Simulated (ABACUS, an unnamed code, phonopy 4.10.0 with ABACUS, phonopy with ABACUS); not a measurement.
**CsPbBr3 (Pm-3m): converging finite-displacement phonons**

Aim: how the phonons of CsPbBr3 (Pm-3m) from displaced cells move with one setting.

Program: ABACUS 3.10.1. Level of theory: DFT LDA, scalar-relativistic, plane waves, PseudoDojo norm-conserving pseudopotentials (first level). Results are calculated unless marked as measured.

**1. Set-up**

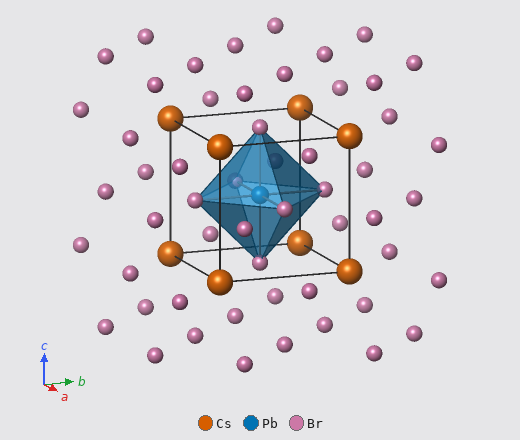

Start, viewed slightly off an axis; caesium orange, lead blue, bromine pink. Some periodic images of atoms are drawn too.

**2. A probe with smearing**

A cheap run with smearing and empty bands tells whether the crystal has a gap, which sets the smearing width and the k meshes later on.

This step: DFT LDA, scalar-relativistic, plane waves, PAW; PAW set soft_1 (unnamed code).

File input.yaml:

```yaml
crystal:
  lattice:
    - [5.87, 0.0, 0.0]
    - [0.0, 5.87, 0.0]
    - [0.0, 0.0, 5.87]
  atoms:
    - { symbol: Cs, position: [0.0, 0.0, 0.0] }
    - { symbol: Pb, position: [0.5, 0.5, 0.5] }
    - { symbol: Br, position: [0.0, 0.5, 0.5] }
    - { symbol: Br, position: [0.5, 0.0, 0.5] }
    - { symbol: Br, position: [0.5, 0.5, 0.0] }
kpoints:
  mp_grid: { grid: [4, 4, 4] }
hamiltonian:
  xc: lda
  pseudopotentials: { kind: paw, paw: { folder: soft_1 }, xc_functional: pbe }
scf:
  occupations: { method: gaussian, width: 0.1 }
output:
  forces: true
  stress: true
  eigenvalues: true
```

On the command line:

```bash
dft run input.yaml --threads 2 --pin off --max-ram 5120MiB --backend cpu --events-out ev --progress --plain --runs-dir out
```

Numbers of over 12 decimals in the logs are rounded to 6 here.

What it wrote:

```text
Engine: dft, x86_64-unknown-linux-gnu
Pseudopotentials: kind: paw
Pseudopotential: Cs, paw, valence charge 9, recommended cutoff 420 eV (normal), soft_1/Cs.paw
Pseudopotential: Pb, paw, valence charge 14, recommended cutoff 420 eV (normal), soft_1/Pb.paw
Pseudopotential: Br, paw, valence charge 7, recommended cutoff 420 eV (normal), soft_1/Br.paw
Functional definition: SPW92
  exchange = slater_x
  correlation = pw_c
Crystal: 5 atoms, lattice volume = 202.262 Å³
Basis set: ecut = 420 eV, 3911 PW (Γ)
Bands: 27, of which v1, the nominal top of the filled ones, is band 22 counted from 1 (21 counted from 0)
Symmetry: 48 space group operations
Space group: Pm-3m (ITA 221), of the structure as read, at distance tolerance 5.9e-5 Å
k-points: 10 of 64
Non-local potential: Cs, projectors of the file, l = 0: 3, l = 1: 2, l = 2: 2, l = 3: 2
Non-local potential: Pb, projectors of the file, l = 0: 2, l = 1: 2, l = 2: 2, l = 3: 1
[...]
--- Forces (eV/Å), atoms counted from 1 ---
  atom   1  Cs    -0.00000000    -0.00000000    -0.00000000
  atom   2  Pb     0.00000000     0.00000000     0.00000000
  atom   3  Br     0.00000000     0.00000000    -0.00000000
  atom   4  Br    -0.00000000    -0.00000000     0.00000000
  atom   5  Br    -0.00000000     0.00000000     0.00000000
  max |Σ_I F_I| component: 4.13e-29 eV/Å
--- Stress (GPa, compression-positive) ---
       -1.048535      -0.000000       0.000000
        0.000000      -1.048535       0.000000
        0.000000      -0.000000      -1.048535
  P = ⅓ Tr σ = -1.0485 GPa (-10.485 kbar)
--- Band table (eV; the first three rows and the last of 10) ---
  k-point 0: bands = [... 18 lower, 1.4086, 1.5294, 1.5294, 1.5294, 6.2094, 7.4133, 7.4133, 8.2262, ... 1 higher]
  k-point 1: bands = [... 18 lower, 1.3379, 1.4672, 1.4672, 1.5378, 6.8030, 7.6803, 7.8398, 7.8747, ... 1 higher]
  k-point 2: bands = [... 18 lower, 1.2659, 1.4158, 1.4158, 2.1075, 5.9793, 7.7228, 8.3084, 8.4771, ... 1 higher]
  k-point 9: bands = [... 18 lower, 1.9122, 1.9122, 1.9122, 3.5130, 4.8998, 4.8998, 4.8998, 7.7515, ... 1 higher]
[key lines of the parts left out:]
SCF converged after 7 iterations
Free energy (F): -25196.815788 eV
Fermi energy:    4.202448 eV
```

It took 1.5 s on 2 threads of Intel Xeon Platinum 8488C (Sapphire Rapids), shared host; peak memory 0.53 GiB; 2.8 s of CPU time.

Numbers from this step:

| Item | Value |
| --- | --- |
| pressure | -1.049 GPa |
| gap on the k-mesh | 1.387 eV |
| volume per atom | 40.45 Å³ |

A gap of 1.4 eV opens on this mesh, so the crystal is taken as an insulator; the start stands at -1.0 GPa.

**3. Relaxing the cell, ABACUS LDA**

A level has its own equilibrium cell, which is sought here. Plane waves with PseudoDojo NC potentials: the basis doesn't move with the atoms and converges with the cutoff.

This step: DFT LDA, scalar-relativistic, plane waves, PseudoDojo norm-conserving pseudopotentials (ABACUS 3.10.1).

File relax.py:

```python
import os
import numpy as np
from ase.io import read, write
import re
import subprocess
from ase.calculators.calculator import Calculator, all_changes
from ase.data import atomic_masses, atomic_numbers
from ase.units import Bohr, GPa
from ase.constraints import FixSymmetry
from ase.optimize import BFGS
from ase.filters import FrechetCellFilter

INPUT = """INPUT_PARAMETERS
calculation scf
basis_type pw
dft_functional lda
ecutwfc 58.0
pseudo_dir ../pseudo
smearing_method gauss
smearing_sigma 0.002
scf_thr 1e-10
scf_nmax 200
mixing_type broyden
mixing_beta 0.5
symmetry 1
cal_force 1
cal_stress 1
"""
KPT = "K_POINTS\n0\nGamma\n4 4 4 0 0 0\n"


class Abacus(Calculator):
    implemented_properties = ['energy', 'free_energy', 'forces', 'stress']

    def calculate(self, atoms=None, properties=None, system_changes=all_changes):
        super().calculate(atoms, properties, system_changes)
        a, d = self.atoms, self.directory
        elements = list(dict.fromkeys(a.symbols))
        stru = 'ATOMIC_SPECIES\n' + ''.join(f'{e} {atomic_masses[atomic_numbers[e]]:.4f} {e}.upf\n' for e in elements)
        stru += f'\nLATTICE_CONSTANT\n{1 / Bohr:.10f}\n\nLATTICE_VECTORS\n' + ''.join('%.10f %.10f %.10f\n' % tuple(v) for v in a.cell)
        stru += '\nATOMIC_POSITIONS\nDirect\n'
        for e in elements:
            x = a.get_scaled_positions(wrap=False)[a.symbols == e]
            stru += f'\n{e}\n0.0\n{len(x)}\n' + ''.join('%.10f %.10f %.10f 1 1 1\n' % tuple(v) for v in x)
        os.makedirs(d, exist_ok=True)
        for name, text in (('INPUT', INPUT), ('KPT', KPT), ('STRU', stru)):
            open(f'{d}/{name}', 'w').write(text)
        subprocess.run('abacus > abacus.out', shell=True, cwd=d, check=True)
        log = open(f'{d}/OUT.ABACUS/running_scf.log').read()
        if 'convergence has not been achieved' in log:
            raise RuntimeError('SCF not converged')
        rows = lambda head, n, k: np.array([l.split()[-3:] for l in log.split(head)[-1].split('\n') if len(l.split()) == k and re.search(r'\d\.\d', l)][:n], float)
        self.results['energy'] = self.results['free_energy'] = float(re.findall(r'!FINAL_ETOT_IS\s+(\S+)', log)[-1])
        self.results['forces'] = rows('TOTAL-FORCE (eV/Angstrom)', len(a), 4)
        if 'TOTAL-STRESS' in log:
            self.results['stress'] = -rows('TOTAL-STRESS (KBAR)', 3, 3).flat[[0, 4, 8, 5, 2, 1]] * 0.1 * GPa


def calculator(label):
    return Abacus(directory=label)

atoms = read('POSCAR')
atoms.set_constraint(FixSymmetry(atoms, symprec=1e-3))
atoms.calc = calculator('relax')
opt = BFGS(FrechetCellFilter(atoms), trajectory='relax.traj')
if not opt.run(fmax=0.002, steps=80):
    raise RuntimeError('relaxation not converged')
print('cell', atoms.cell.cellpar().round(4), 'volume per atom', round(atoms.get_volume() / len(atoms), 4))
```

File POSCAR:

```
Cs Pb Br
 1.0000000000000000
     5.8700000000000001    0.0000000000000000    0.0000000000000000
     0.0000000000000000    5.8700000000000001    0.0000000000000000
     0.0000000000000000    0.0000000000000000    5.8700000000000001
 Cs  Pb  Br 
   1   1   3
Direct
  0.0000000000000000  0.0000000000000000  0.0000000000000000
  0.5000000000000000  0.5000000000000000  0.5000000000000000
  0.0000000000000000  0.5000000000000000  0.5000000000000000
  0.5000000000000000  0.0000000000000000  0.5000000000000000
  0.5000000000000000  0.5000000000000000  0.0000000000000000
```

On the command line:

```bash
OMP_NUM_THREADS=2 python relax.py
```

What it wrote:

```text
Info: Local MPI proc number: 1,OpenMP thread number: 2,Total thread number: 2,Local thread limit: 96
Info: Local MPI proc number: 1,OpenMP thread number: 2,Total thread number: 2,Local thread limit: 96
```

The run was cut off at its time limit.

No relaxed cell came of it, so the runs below take the starting cell.

**4. Forces on displaced atoms, shift 0.001 Å**

At the zone centre all cells move alike, so single atoms of the unit cell are moved, by 0.001 Å along the few directions that symmetry leaves unlike. No relaxation ended before, so this is the starting cell.

forces.py, as its differences from relax.py of step 3:

```diff
@@ -8,5 +8,3 @@
 from ase.units import Bohr, GPa
-from ase.constraints import FixSymmetry
-from ase.optimize import BFGS
-from ase.filters import FrechetCellFilter
+from glob import glob
 
@@ -16,3 +14,3 @@
 dft_functional lda
-ecutwfc 58.0
+ecutwfc 48.0
 pseudo_dir ../pseudo
@@ -26,3 +24,3 @@
 cal_force 1
-cal_stress 1
+cal_stress 0
 """
@@ -61,8 +59,8 @@
 
-atoms = read('POSCAR')
-atoms.set_constraint(FixSymmetry(atoms, symprec=1e-3))
-atoms.calc = calculator('relax')
-opt = BFGS(FrechetCellFilter(atoms), trajectory='relax.traj')
-if not opt.run(fmax=0.002, steps=80):
-    raise RuntimeError('relaxation not converged')
-print('cell', atoms.cell.cellpar().round(4), 'volume per atom', round(atoms.get_volume() / len(atoms), 4))
+forces = []
+for name in sorted(glob('POSCAR-*')):
+    atoms = read(name, format='vasp')
+    atoms.calc = calculator(name.replace('POSCAR', 'disp'))
+    forces.append(atoms.get_forces())
+    print(name, 'energy', round(atoms.get_potential_energy(), 6), 'eV  largest force', round(float(abs(forces[-1]).max()), 5), 'eV/A', flush=True)
+np.save('forces.npy', np.array(forces))
```

POSCAR is that of step 3.

File displace.py:

```python
import phonopy
from phonopy.interface.calculator import read_crystal_structure, write_supercells_with_displacements

cell, info = read_crystal_structure('POSCAR', interface_mode='vasp')
ph = phonopy.Phonopy(cell, supercell_matrix=[1, 1, 1], primitive_matrix='P')
ph.generate_displacements(distance=0.001)
write_supercells_with_displacements('vasp', ph.supercell, ph.supercells_with_displacements)
ph.save('phonopy_disp.yaml')
print(len(ph.supercells_with_displacements), 'displaced supercells of', len(ph.supercell), 'atoms')
```

On the command line:

```bash
python displace.py
OMP_NUM_THREADS=2 python forces.py
```

What it wrote:

```text
Info: Local MPI proc number: 1,OpenMP thread number: 2,Total thread number: 2,Local thread limit: 96
POSCAR-001 energy -3843.862844 eV  largest force 0.00017 eV/A
Info: Local MPI proc number: 1,OpenMP thread number: 2,Total thread number: 2,Local thread limit: 96
POSCAR-002 energy -3843.862879 eV  largest force 0.00173 eV/A
Info: Local MPI proc number: 1,OpenMP thread number: 2,Total thread number: 2,Local thread limit: 96
POSCAR-003 energy -3843.862898 eV  largest force 0.00136 eV/A
```

Worked out from the results:

| Item | Value |
| --- | --- |
| net force left over, by displaced cell | 0, 0, 0 eV/Å |

The largest force components lie between 1.7e-4 and 0.0017 eV/Å; forces this small want a tight SCF.

**5. Force constants by phonopy, shift 0.001 Å**

Forces over shifts give the constants, symmetry fills in the rest, and the drift of the forces is removed so that the acoustic modes vanish at Γ.

File phonons.py:

```python
import numpy as np
import phonopy

ph = phonopy.load('phonopy_disp.yaml', produce_fc=False, is_nac=False)
f = np.load('forces.npy')
ph.forces = f - f.mean(axis=1, keepdims=True)
ph.produce_force_constants()
ph.symmetrize_force_constants()
ph.run_qpoints([[0, 0, 0]])
print('THz', np.round(ph.qpoints.frequencies[0], 3))
ph.set_irreps([0, 0, 0], degeneracy_tolerance=0.05)
ph.show_irreps()
```

On the command line:

```bash
python phonons.py
```

What it wrote:

```text
THz [-0.827 -0.827 -0.827 -0.566 -0.566 -0.566 -0.    -0.     0.     0.962
  0.962  0.962  2.737  2.737  2.737]

-------------------------------
  Irreducible representations
-------------------------------
q-point: [0. 0. 0.]
Point group: m-3m
Point group at q-point: m-3m

Original rotation matrices:

     1         2         3         4         5         6
 --------  --------  --------  --------  --------  --------
  1  0  0  -1  0  0   0 -1  0   0  1  0  -1  0  0   1  0  0
  0  1  0   0 -1  0   1  0  0  -1  0  0   0 -1  0   0  1  0
  0  0  1   0  0 -1   0  0  1   0  0 -1   0  0  1   0  0 -1

     7         8         9        10        11        12
 --------  --------  --------  --------  --------  --------
  0  1  0   0 -1  0   1  0  0  -1  0  0   0 -1  0   0  1  0
 -1  0  0   1  0  0   0 -1  0   0  1  0  -1  0  0   1  0  0
  0  0  1   0  0 -1   0  0 -1   0  0  1   0  0 -1   0  0  1

    13        14        15        16        17        18
 --------  --------  --------  --------  --------  --------
 -1  0  0   1  0  0   0  1  0   0 -1  0   0  0  1   0  0 -1
  0  1  0   0 -1  0   1  0  0  -1  0  0   1  0  0  -1  0  0
  0  0 -1   0  0  1   0  0 -1   0  0  1   0  1  0   0 -1  0

    19        20        21        22        23        24
 --------  --------  --------  --------  --------  --------
  0  0  1   0  0 -1   0  0  1   0  0 -1   0  0  1   0  0 -1
  0 -1  0   0  1  0  -1  0  0   1  0  0   0  1  0   0 -1  0
  1  0  0  -1  0  0   0 -1  0   0  1  0  -1  0  0   1  0  0

    25        26        27        28        29        30
 --------  --------  --------  --------  --------  --------
  0  0 -1   0  0  1   0  0 -1   0  0  1   0  0 -1   0  0  1
  1  0  0  -1  0  0   0 -1  0   0  1  0  -1  0  0   1  0  0
  0 -1  0   0  1  0  -1  0  0   1  0  0   0  1  0   0 -1  0

    31        32        33        34        35        36
 --------  --------  --------  --------  --------  --------
  0  0 -1   0  0  1   0  1  0   0 -1  0   1  0  0  -1  0  0
[...]
37        38        39        40        41        42
 --------  --------  --------  --------  --------  --------
[...]
43        44        45        46        47        48
 --------  --------  --------  --------  --------  --------
[...]
Transformation matrix:

 1.000  0.000  0.000
 0.000  1.000  0.000
 0.000  0.000  1.000

Rotation matrices after transformation matrix:

     E         i        C4        S4       C4^2       sgh
 --------  --------  --------  --------  --------  --------
[...]
C4        S4       C4^2       sgh       C2        sgd
 --------  --------  --------  --------  --------  --------
[...]
C4^2       sgh       C2        sgd       C3        S6
 --------  --------  --------  --------  --------  --------
[...]
C2        sgd       C3        S6        C4        S4
 --------  --------  --------  --------  --------  --------
[...]
C3        S6        C2        sgd       C3        S6
 --------  --------  --------  --------  --------  --------
[...]
C4        S4        C3        S6        C4        S4
 --------  --------  --------  --------  --------  --------
[...]
0  1  0   0 -1  0   0  0  1   0  0 -1   0  0  1   0  0 -1
  1  0  0  -1  0  0   1  0  0  -1  0  0   0 -1  0   0  1  0

    C3        S6        C2        sgd       C3        S6
 --------  --------  --------  --------  --------  --------
  0 -1  0   0  1  0  -1  0  0   1  0  0   0 -1  0   0  1  0
  0  0  1   0  0 -1   0  0  1   0  0 -1   0  0 -1   0  0  1
 -1  0  0   1  0  0   0  1  0   0 -1  0   1  0  0  -1  0  0

    C2        sgd       C3        S6        C4        S4
 --------  --------  --------  --------  --------  --------
 -1  0  0   1  0  0   0  1  0   0 -1  0   1  0  0  -1  0  0
  0  0 -1   0  0  1   0  0 -1   0  0  1   0  0 -1   0  0  1
  0 -1  0   0  1  0  -1  0  0   1  0  0   0  1  0   0 -1  0

Character table:

  1 (  -0.827): T1u
    ( 3,   0.0) ( 3, 180.0) ( 1,   0.0) ( 1, 180.0) ( 1, 180.0) ( 1,   0.0)
    ( 1,   0.0) ( 1, 180.0) ( 1, 180.0) ( 1,   0.0) ( 1, 180.0) ( 1,   0.0)
    ( 1, 180.0) ( 1,   0.0) ( 1, 180.0) ( 1,   0.0) ( 0,   0.0) ( 0,   0.0)
    ( 1, 180.0) ( 1,   0.0) ( 0,   0.0) ( 0,   0.0) ( 1,   0.0) ( 1, 180.0)
    ( 0,   0.0) ( 0,   0.0) ( 1, 180.0) ( 1,   0.0) ( 0,   0.0) ( 0,   0.0)
    ( 1,   0.0) ( 1, 180.0) ( 0,   0.0) ( 0,   0.0) ( 1,   0.0) ( 1, 180.0)
    ( 0,   0.0) ( 0,   0.0) ( 1, 180.0) ( 1,   0.0) ( 0,   0.0) ( 0,   0.0)
    ( 1, 180.0) ( 1,   0.0) ( 0,   0.0) ( 0,   0.0) ( 1,   0.0) ( 1, 180.0)

  4 (  -0.566): T2u
    ( 3,   0.0) ( 3, 180.0) ( 1, 180.0) ( 1,   0.0) ( 1, 180.0) ( 1,   0.0)
    ( 1, 180.0) ( 1,   0.0) ( 1, 180.0) ( 1,   0.0) ( 1,   0.0) ( 1, 180.0)
    ( 1, 180.0) ( 1,   0.0) ( 1,   0.0) ( 1, 180.0) ( 0,   0.0) ( 0,   0.0)
    ( 1,   0.0) ( 1, 180.0) ( 0,   0.0) ( 0,   0.0) ( 1, 180.0) ( 1,   0.0)
    ( 0,   0.0) ( 0,   0.0) ( 1,   0.0) ( 1, 180.0) ( 0,   0.0) ( 0,   0.0)
    ( 1, 180.0) ( 1,   0.0) ( 0,   0.0) ( 0,   0.0) ( 1, 180.0) ( 1,   0.0)
    ( 0,   0.0) ( 0,   0.0) ( 1,   0.0) ( 1, 180.0) ( 0,   0.0) ( 0,   0.0)
    ( 1,   0.0) ( 1, 180.0) ( 0,   0.0) ( 0,   0.0) ( 1, 180.0) ( 1,   0.0)

  7 (  -0.000): T1u
[...]
10 (   0.962): T1u
[...]
13 (   2.737): T1u
    ( 3,   0.0) ( 3, 180.0) ( 1,   0.0) ( 1, 180.0) ( 1, 180.0) ( 1,   0.0)
    ( 1,   0.0) ( 1, 180.0) ( 1, 180.0) ( 1,   0.0) ( 1, 180.0) ( 1,   0.0)
    ( 1, 180.0) ( 1,   0.0) ( 1, 180.0) ( 1,   0.0) ( 0,   0.0) ( 0,   0.0)
    ( 1, 180.0) ( 1,   0.0) ( 0,   0.0) ( 0,   0.0) ( 1,   0.0) ( 1, 180.0)
    ( 0,   0.0) ( 0,   0.0) ( 1, 180.0) ( 1,   0.0) ( 0,   0.0) ( 0,   0.0)
    ( 1,   0.0) ( 1, 180.0) ( 0,   0.0) ( 0,   0.0) ( 1,   0.0) ( 1, 180.0)
    ( 0,   0.0) ( 0,   0.0) ( 1, 180.0) ( 1,   0.0) ( 0,   0.0) ( 0,   0.0)
    ( 1, 180.0) ( 1,   0.0) ( 0,   0.0) ( 0,   0.0) ( 1,   0.0) ( 1, 180.0)
```

Numbers from this step:

| Quantity | Value |
| --- | --- |
| highest optical zone-centre mode (no LO-TO term) | 91.3 cm⁻¹ |
| lowest optical zone-centre mode | -27.58 cm⁻¹ |

No LO-TO term; unit eigenvectors of the mass-weighted matrix. Modes at Γ, with each element's share of the kinetic energy (negative means imaginary):

| mode | frequency (cm⁻¹) | symmetry | Cs % | Pb % | Br % |
| --- | --- | --- | --- | --- | --- |
| 1 | -27.6 | T1u | 54 | 0 | 46 |
| 2 | -27.6 | T1u | 54 | 0 | 46 |
| 3 | -27.6 | T1u | 54 | 0 | 46 |
| 4 | -18.9 | T2u | 0 | 0 | 100 |
| 5 | -18.9 | T2u | 0 | 0 | 100 |
| 6 | -18.9 | T2u | 0 | 0 | 100 |
| 7 | 0.0 | T1u | 23 | 36 | 41 |
| 8 | 0.0 | T1u | 23 | 36 | 41 |
| 9 | 0.0 | T1u | 23 | 36 | 41 |
| 10 | 32.1 | T1u | 23 | 42 | 35 |
| 11 | 32.1 | T1u | 23 | 42 | 35 |
| 12 | 32.1 | T1u | 23 | 42 | 35 |
| 13 | 91.3 | T1u | 0 | 22 | 78 |
| 14 | 91.3 | T1u | 0 | 22 | 78 |
| 15 | 91.3 | T1u | 0 | 22 | 78 |

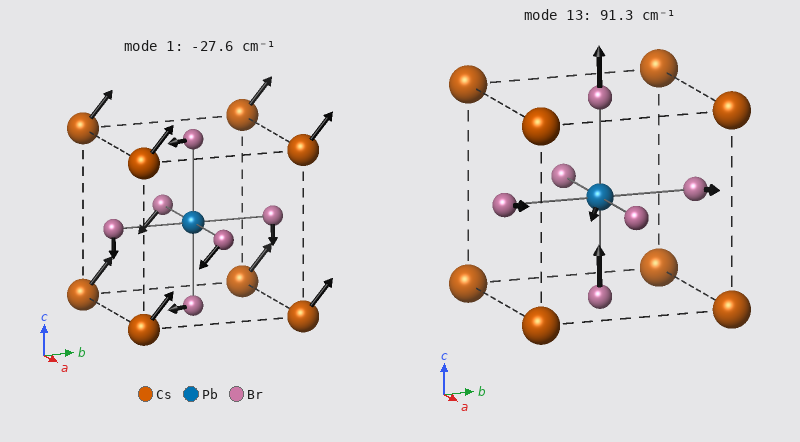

Displacement patterns of modes 1 and 13 at Γ; arrows are exaggerated. Some periodic images of atoms are drawn too.

The lowest optical mode at Γ is imaginary, 28i cm⁻¹.

**6. Displaced cells, shift 0.005 Å**

A small shift can drown in the noise of the forces and a large one picks up anharmonic terms, so the shift is scanned. No relaxation ended before, so this is the starting cell.

forces.py is that of step 4.

POSCAR is that of step 4.

displace.py: that of step 4 with these lines changed.

```diff
@@ -5,3 +5,3 @@
 ph = phonopy.Phonopy(cell, supercell_matrix=[1, 1, 1], primitive_matrix='P')
-ph.generate_displacements(distance=0.001)
+ph.generate_displacements(distance=0.005)
 write_supercells_with_displacements('vasp', ph.supercell, ph.supercells_with_displacements)
```

On the command line:

```bash
python displace.py
OMP_NUM_THREADS=2 python forces.py
```

What it wrote:

```text
Info: Local MPI proc number: 1,OpenMP thread number: 2,Total thread number: 2,Local thread limit: 96
POSCAR-001 energy -3843.862845 eV  largest force 0.00089 eV/A
Info: Local MPI proc number: 1,OpenMP thread number: 2,Total thread number: 2,Local thread limit: 96
POSCAR-002 energy -3843.862859 eV  largest force 0.00849 eV/A
Info: Local MPI proc number: 1,OpenMP thread number: 2,Total thread number: 2,Local thread limit: 96
POSCAR-003 energy -3843.862871 eV  largest force 0.00688 eV/A
```

The largest force components lie between 8.9e-4 and 0.0085 eV/Å; forces this small want a tight SCF.

(Continued in part 2 of 3.)

[Host names and launcher messages were left out of these logs when they were recorded.]

[Logs are printed without paths, hosts, clocks, repeated set-up lines and the standing remarks that a program may print on its own settings, such as how far it seeks lower states.]

[Hosts, paths, dates, database ids (printed as entryN), source tags and the programs' standing remarks are cut or masked in the printed files.]
